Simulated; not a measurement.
# LiF (Fm-3m): V_Li-Cl_F, q = +1, part 2 of 2

Wanted: the geometry of V_Li-Cl_F at charge +1 in LiF (Fm-3m), and the states that it brings. We take a cell of 54 host atoms with 1 site emptied and Cl put on another atom's site.

Plane-wave PAW DFT, PBEsol; relaxation and single points of a defect supercell at fixed charge in a uniform background.

So far: The structure; Geometry, PBEsol.

### Step 2. Geometry, PBEsol (continued)

Level of this step: plane-wave PAW DFT, PBEsol; relaxation of all atoms of a defect supercell at fixed charge in a uniform background; PAW set soft_1.

Relaxation path:

| step | energy less that of the first step (eV) | largest force component (eV/Å) |
| --- | --- | --- |
| 1 | 0.0000 | 3.5060 |
| 2 | -1.0492 | 2.4647 |
| 3 | -2.1744 | 1.0588 |
| 4 | -2.3514 | 0.4701 |
| 5 | -2.5214 | 0.2535 |
| 6 | -2.6540 | 0.6030 |
| 7 | -2.8270 | 0.5858 |
| 8 | -2.9510 | 0.3166 |
| 9 | -3.0313 | 0.1550 |
| 10 | -3.0733 | 0.0656 |
| 11 | -3.0773 | 0.0202 |
| 12 | -3.0776 | 0.0128 |

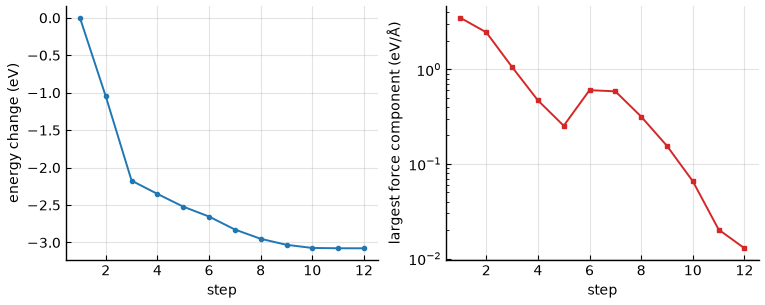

Energy and largest force along the relaxation.

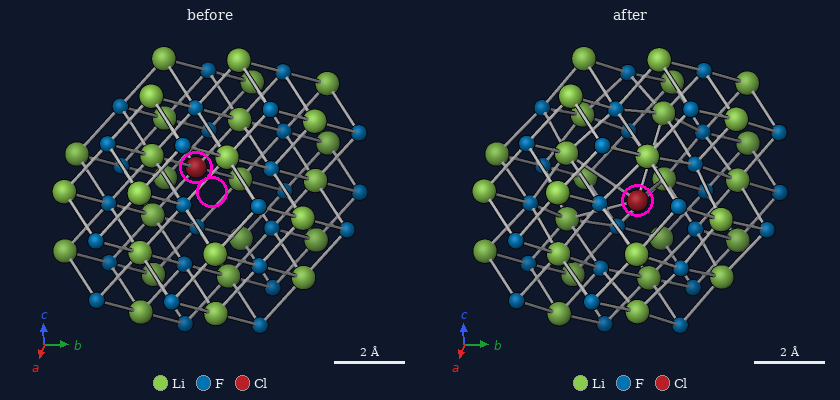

Before and after: the atoms that start within 5 Å of the centre. Cl28, which moves most, is ringed if it is among them. A ring with no atom in it marks the empty centre.

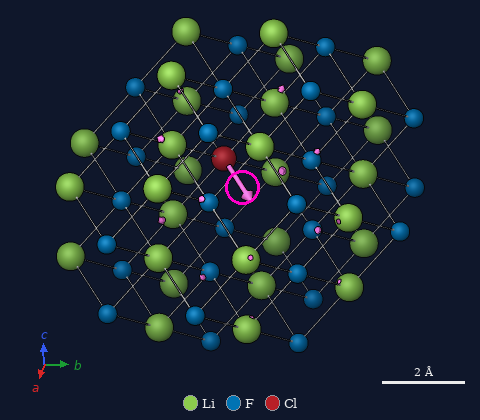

Displacements in the relaxation from the typed sites near the centre, scaled, the mean shift taken out; the longest in the cell stands for 1.33 Å. A ring marks the centre wherever it is empty.

The atoms that moved most (Å, from the sites as typed, ahead of the random displacement, the mean shift of all atoms taken out):

| atom | dx | dy | dz | length |
| --- | --- | --- | --- | --- |
| Cl28 | -0.003 | -0.003 | 1.327 | 1.327 |
| Li45 | -0.216 | -0.003 | -0.079 | 0.230 |
| Li33 | -0.003 | -0.216 | -0.078 | 0.230 |
| Li35 | 0.217 | 0.002 | -0.074 | 0.229 |
| Li47 | 0.002 | 0.216 | -0.073 | 0.228 |
| F46 | 0.003 | 0.180 | -0.034 | 0.184 |
| F34 | 0.179 | 0.003 | -0.035 | 0.182 |
| F32 | -0.005 | -0.175 | -0.036 | 0.179 |

The largest force component ends at 0.0128 eV/Å, within the tolerance of 0.02 eV/Å. The energy fell by 3.08 eV, counted from the randomly displaced start.

Neighbours of the ideal centre at the end:

| atom | distance (Å) |
| --- | --- |
| Cl28 | 0.327 |
| F44 | 2.380 |
| F32 | 2.382 |
| F34 | 2.389 |
| F46 | 2.391 |
| Li33 | 2.466 |
| Li47 | 2.466 |
| Li45 | 2.466 |
| Li35 | 2.467 |

### Step 3. Single point on the relaxed structure

Defect states can disperse in a cell of this size, so the energy is taken again at a 2×2×2 shifted mesh, on the relaxed structure. This run also reports how far each state near the gap is spread, and the spin density at the nuclei.

The sampling is now a 2×2×2 shifted mesh.

Contents of qp1_M2.point/input.yaml:

```yaml
crystal:
  checkpoint: "../qp1_M2.relax.run"
  host: checkpoint
total_charge: 1
basis:
  ecutwfc: 420
  xc_grid: 2
hamiltonian:
  xc: pbesol
  pseudopotentials: { kind: paw, paw: { folder: soft_1 }, xc_functional: pbe }
kpoints:
  mp_grid: { grid: [2, 2, 2], shift: [0.5, 0.5, 0.5] }
magnetization:
  spin_polarized: true
  initial_magnetization: 2
  spin_locking: { lock_magnetization: hard }
scf:
  occupations: { method: fermi_dirac, width: 0.01 }
  max_iter: 60
output:
  forces: true
  eigenvalues: true
  charged_corrections:
    epsilon: 2.09
    static_epsilon: 9.46
    defect_position: [0.583333, 0.583333, 0.416667]
  eigenstates: { localisation: true }
  populations: true
  efg: {}
checkpoint:
  read: "../qp1_M2.relax.run"
  write: "../qp1_M2.point.run"
  compress: false
  write_wavefunctions: false
  write_every: 100000
```

On the command line:

```
$ dft run input.yaml --threads 4 --pin off --max-ram 7536MiB --backend cpu --events-out ev --progress --plain --runs-dir out
```

Numbers of over 12 decimals in the logs are rounded to 6 here.

Output:

```text
[...]
crystal.checkpoint: the structure is that of <dir>, a `relax` run, at its step 12: its result, under pbesol at a charge of 1 e; 53 atoms read, 0 with a starting moment; crystal.structure_sha256 for this input is
[...]
Crystal: 53 atoms, lattice volume = 434.138 Å³
Basis set: ecut = 420 eV, 8441 PW (Γ), exchange–correlation on 120×120×120 points (8 copies of the dense FFT grid, shifted against one another)
Bands: 187, of which v1, the nominal top of the filled ones, is band 133 counted from 1 (132 counted from 0)
Symmetry: 1 space group operations
[...]
k-points: 4 of 8 (time reversal used)
[...]
Stability of the state it starts from, as read at its close in the collinear treatment: not read negative (Ritz values of 1 − χ₀K, real part plus size of imaginary part, from 1.1 to 1.1, by its mixing steps under no symmetry); [...]
Starting moments: Σ|m| = 2 μB on 53 of 53 sites; this step starts from the density that it was given
[...]
iter 1 solved again at ethr=9.44e-7 eV; its pass at ethr=3.10e-3 eV (dr2=2.51e-3 eV) is discarded
[...]
SCF iter   7: F=-27230.531690 eV  HF=-27230.531690 eV  |F-HF|=1.95e-9  |Δ(HF+E_count)|=   3.03e-8  Δρ=1.03e-6 (↑1.03e-6 ↓9.64e-7)  dr2=9.62e-9  dr2_m=9.13e-10  M=2.000 μB ∫|m|=2.095 μB  ethr=3.76e-11  ⟨swp⟩=11.1  Hψ=7792  notcnv=0
SCF 1 converged in 7 iterations: F = -27230.531690 eV  dr2 = 9.62e-9
[...]
SCF converged after 7 iterations
[...]
Magnetization: 2.0000 μB (134.0000 up, 132.0000 down)
Absolute magnetization: 2.0945 μB (∫|ρ↑−ρ↓|, with the PAW one-centre terms)
[...]
Per-site moments (μB) at R_I (Å): [(-3.0801442586313714e-5, 0.774869), (0.00529915, 0.812553), (4.6292738167122516e-5, 0.821923), [... 50 left out ...]
Free energy (F): -27230.531690 eV
[...]
Internal energy: -27230.531690 eV  (E = F + TS)
E sigma→0 (E₀):  -27230.531690 eV
Fermi energy:    2.458779 (↑ 5.904793, ↓ 2.442185) eV
[...]
--- Forces (eV/Å), atoms counted from 1 ---
  atom   1  Li    -0.00241562    -0.00274514     0.00694986
  atom   2  F     -0.00181967    -0.00080650     0.00106844
  [... 25 atoms left out ...]
  atom  28  Cl     0.01724012     0.01670472     0.00402948
  [... 3 atoms left out ...]
  atom  32  F      0.01052713    -0.00122585     0.00659988
  atom  33  Li     0.01127693     0.00237287     0.00053785
  atom  34  F     -0.01216996    -0.00639801     0.00274630
  atom  35  Li    -0.00385356    -0.00687087    -0.00629018
  [... 4 atoms left out ...]
  atom  40  F     -0.00269061    -0.00220314    -0.00137122
  [... 3 atoms left out ...]
  atom  44  F     -0.01486414     0.01024114     0.01030037
  atom  45  Li     0.00504050     0.01129794     0.00390259
  atom  46  F     -0.00612668    -0.02511170    -0.00077503
  atom  47  Li    -0.00708121    -0.00111821    -0.00990222
  [... 6 atoms left out ...]
  max |Σ_I F_I| component: 1.61e-5 eV/Å
--- PAW observables at the nuclei: V_zz in 10²¹ V/m², potentials from the cell's mean, atoms counted from 1 ---
  [... 54 lines on atoms farther from the defect left out ...]
  atom  28  Cl V_zz =   -31.178601   η = 0.0021   by run symmetry: allowed
            electrostatic potential = -1770.434564 V   contact ρ = 24212.023271 e/Å³   contact ρ_s (e/Å³): all electrons +0.331317, valence +0.912201
  [... 6 lines on atoms farther from the defect left out ...]
  atom  32  F  V_zz =    +7.895027   η = 0.0921   by run symmetry: allowed
[...]
atom  33  Li V_zz =    +0.100452   η = 0.0208   by run symmetry: allowed
[...]
atom  34  F  V_zz =    +7.581790   η = 0.0932   by run symmetry: allowed
[...]
atom  35  Li V_zz =    +0.100445   η = 0.0019   by run symmetry: allowed
[...]
atom  40  F  V_zz =    -0.779542   η = 0.8291   by run symmetry: allowed
[...]
atom  44  F  V_zz =    +7.900284   η = 0.0932   by run symmetry: allowed
[...]
atom  45  Li V_zz =    +0.100386   η = 0.0269   by run symmetry: allowed
[...]
atom  46  F  V_zz =    +7.579839   η = 0.0921   by run symmetry: allowed
[...]
atom  47  Li V_zz =    +0.100509   η = 0.0059   by run symmetry: allowed
[...]
--- Charged-cell corrections in eV (Makov–Payne, q = +1.000 e, ε = 2.090 of the electrons, 9.460 with the ions) ---
[...]
E_corr1          = +1.314032  (monopole, q²α_M/2εL)
  F Makov-Payne    = n/a  (the rows are of the electrons' constant alone; dft place-levels tells what screens the charge)
[...]
--- Band table (eV; the first three rows and the last of 8) ---
[...]
[... further k-points left out ...]
--- Löwdin populations: 53 sites ---
  site symbol       q [e]    m [muB]
     0     Li      2.2184     0.0001
     1      F      7.7149     0.0054
  [... 25 atoms left out ...]
    27     Cl      6.6386     1.1325
  [... 3 atoms left out ...]
    31      F      7.5839     0.2004
    32     Li      2.2263    -0.0003
    33      F      7.5885     0.1944
    34     Li      2.2263    -0.0002
  [... 4 atoms left out ...]
    39      F      7.7106     0.0091
  [... 3 atoms left out ...]
    43      F      7.5836     0.2008
    44     Li      2.2263    -0.0003
    45      F      7.5888     0.1941
    46     Li      2.2264    -0.0002
  [... 6 atoms left out ...]
  spilling = 0.005781 (of n_electrons = 266.000000)
```

Wall time 45 s (4 threads of Arm Neoverse V2, shared host); peak memory 1.9 GiB.

Under PBEsol at a 2×2×2 shifted mesh the largest force component on this structure is 0.03 eV/Å.

From eigenstates.tsv, first k-point; energies on the run's zero. The participation number counts the atoms that a state is spread over, of 53; bands count from 0.

| spin | band | energy (eV) | occupation | participation | largest share on | share |
| --- | --- | --- | --- | --- | --- | --- |
| down | 126 | 1.047 | 1.00 | 17.1 | F12 | 0.12 |
| down | 127 | 1.056 | 1.00 | 19.3 | F10 | 0.10 |
| down | 128 | 1.056 | 1.00 | 15.4 | F22 | 0.12 |
| down | 129 | 1.151 | 1.00 | 10.3 | F50 | 0.22 |
| down | 130 | 1.190 | 1.00 | 12.1 | F50 | 0.21 |
| down | 131 | 1.827 | 1.00 | 4.0 | Cl28 | 0.46 |
| down | 132 | 2.994 | 0.00 | 3.3 | Cl28 | 0.51 |
| down | 133 | 3.037 | 0.00 | 3.4 | Cl28 | 0.50 |
| down | 134 | 9.960 | 0.00 | 17.0 | Li29 | 0.15 |
| down | 135 | 11.170 | 0.00 | 40.7 | Li29 | 0.07 |
| down | 136 | 11.626 | 0.00 | 42.0 | F26 | 0.04 |
| up | 128 | 1.047 | 1.00 | 9.7 | F10 | 0.17 |
| up | 129 | 1.136 | 1.00 | 9.0 | F50 | 0.24 |
| up | 130 | 1.143 | 1.00 | 18.8 | F50 | 0.11 |
| up | 131 | 1.465 | 1.00 | 4.3 | Cl28 | 0.35 |
| up | 132 | 1.852 | 1.00 | 4.1 | Cl28 | 0.44 |
| up | 133 | 1.919 | 1.00 | 4.4 | Cl28 | 0.42 |
| up | 134 | 9.869 | 0.00 | 16.2 | Li29 | 0.16 |
| up | 135 | 11.137 | 0.00 | 42.0 | Li29 | 0.07 |
| up | 136 | 11.574 | 0.00 | 39.7 | Cl28 | 0.05 |
| up | 137 | 11.876 | 0.00 | 45.7 | F30 | 0.04 |
| up | 138 | 11.895 | 0.00 | 34.5 | Cl28 | 0.07 |

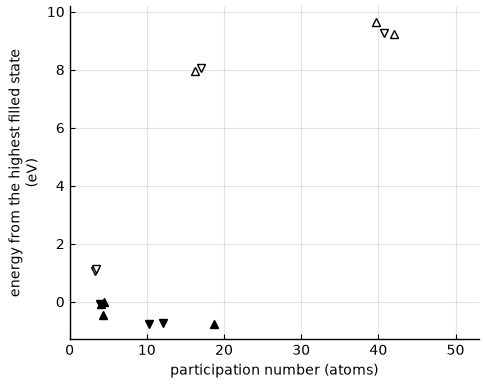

States next to the filling edge at the first k-point: energy against spread. Filled marks are occupied, open marks empty; triangles up and down are the spins.

Under PBEsol at the first k-point of a 2×2×2 shifted mesh, the highest filled state is spin up, spread over 4 of 53 atoms, and the lowest empty one, 1.08 eV above it, is spin down, spread over 3 of 53 atoms.

Valence electrons by atom (Löwdin), nearest atoms first, with the excess over far atoms of the same element, which can also hold differences between inequivalent host sites (the log counts sites from 0):

| atom | distance from the centre (Å) | electrons | excess |
| --- | --- | --- | --- |
| Cl28 | 0.33 | 6.639 | - |
| F44 | 2.38 | 7.584 | -0.134 |
| F32 | 2.38 | 7.584 | -0.134 |
| F34 | 2.39 | 7.589 | -0.129 |
| F46 | 2.39 | 7.589 | -0.129 |
| Li33 | 2.47 | 2.226 | 0.008 |
| Li47 | 2.47 | 2.226 | 0.008 |
| Li45 | 2.47 | 2.226 | 0.008 |

The largest moments in the atoms' spheres: Cl28 0.87, F44 0.19, F32 0.19, F34 0.19, F46 0.19, F40 0.01 μB.

Isotropic hyperfine couplings from the contact spin densities (Fermi contact term with core polarisation, no dipolar part), the largest:

| atom | isotope | distance from the centre (Å) | contact spin density (e/Å³) | A (MHz) |
| --- | --- | --- | --- | --- |
| F44 | 19F | 2.38 | 0.580 | 180.8 |
| F32 | 19F | 2.38 | 0.576 | 179.4 |
| F34 | 19F | 2.39 | 0.556 | 173.3 |
| F46 | 19F | 2.39 | 0.552 | 172.1 |
| Cl28 | 35Cl | 0.33 | 0.331 | 10.8 |
| F50 | 19F | 3.08 | -0.0168 | -5.2 |
| F30 | 19F | 2.97 | 0.0125 | 3.9 |
| F40 | 19F | 2.97 | 0.0123 | 3.8 |
| F16 | 19F | 2.97 | 0.0123 | 3.8 |
| F26 | 19F | 2.97 | 0.0117 | 3.7 |

From the caveats of place-levels on the PBEsol run of this state at a 2×2×2 shifted mesh, each cut to its opening words:

- charge +1 (2 μB): its alignment with the host at atomic sites is doubtful: the cell is too small to show whether the defect's potential has decayed: take a larger one
- charge +1 (2 μB): the far atoms show a dipole or second moment of the defect's charge, for which the correction takes or leaves out 2.423 eV: further moments aren't read, and [...]

### Step 4. Summary of results

```json
{"charge": "+1", "total moment": "2.00 μB, locked in the input", "energy over the lowest state of this charge, uncorrected": "0.39 eV", "energy gained in the first finished relaxation of this state as set up": "3.08 eV, from the randomly displaced start", "largest displacement from the ideal sites": "1.33 Å", "atoms nearest to the centre": "Cl 0.33, F 2.38, F 2.38, F 2.39, F 2.39, Li 2.47, Li 2.47, Li 2.47, Li 2.47 Å", "correction by place-levels, image charge and alignment (PBEsol)": "0.42 eV", "highest filled state at the first k-point": "spin up, spread over 4 of 53 atoms", "lowest empty state at the first k-point": "1.08 eV above it, spin down, spread over 3 of 53 atoms", "largest moment in an atom's sphere": "0.87 μB on Cl28", "largest contact hyperfine coupling": "181 MHz (19F, F44)"}
```

In words: At charge +1 the cell relaxes by 3.08 eV from its start (a figure that depends in part on that start) in its first finished relaxation; after the last one (PBEsol) atoms stand up to 1.33 Å from the ideal sites; at the first k-point the highest filled state is spread over 4 of 53 atoms and the lowest empty one lies 1.08 eV above it. place-levels (PBEsol) holds charge +1 at 0 μB (lowest) and 2 μB (0.40 eV over the lowest), and puts (+1/0) at 1.31 eV above the valence top, with a gap of 9.06 eV. Another run of this charge, with another spin or start, lies 0.39 eV lower under PBEsol at a 2×2×2 shifted mesh, so this is not the ground state. The energy fell by 3.078 eV from the randomly displaced start; against the sites as typed, Cl28 ends farthest off, by 1.33 Å, once the mean shift is taken out. Limits: the images are only 8.5 Å apart; PBEsol makes the gap too small and tends to spread out bound carriers.

[Logs are printed without paths, hosts, clocks, repeated set-up lines and the standing remarks that a program may print on its own settings, such as how far it seeks lower states.]

[Hosts, paths, dates, database ids (printed as entryN), source tags and the programs' standing remarks are cut or masked in the printed files.]

[A defect's name tells the site on which it was built; relaxed atoms can leave that site.]

[For some hosts the program warned that the k-mesh of the response run may be too coarse for force constants and the static dielectric constant; such warnings are not shown here.]
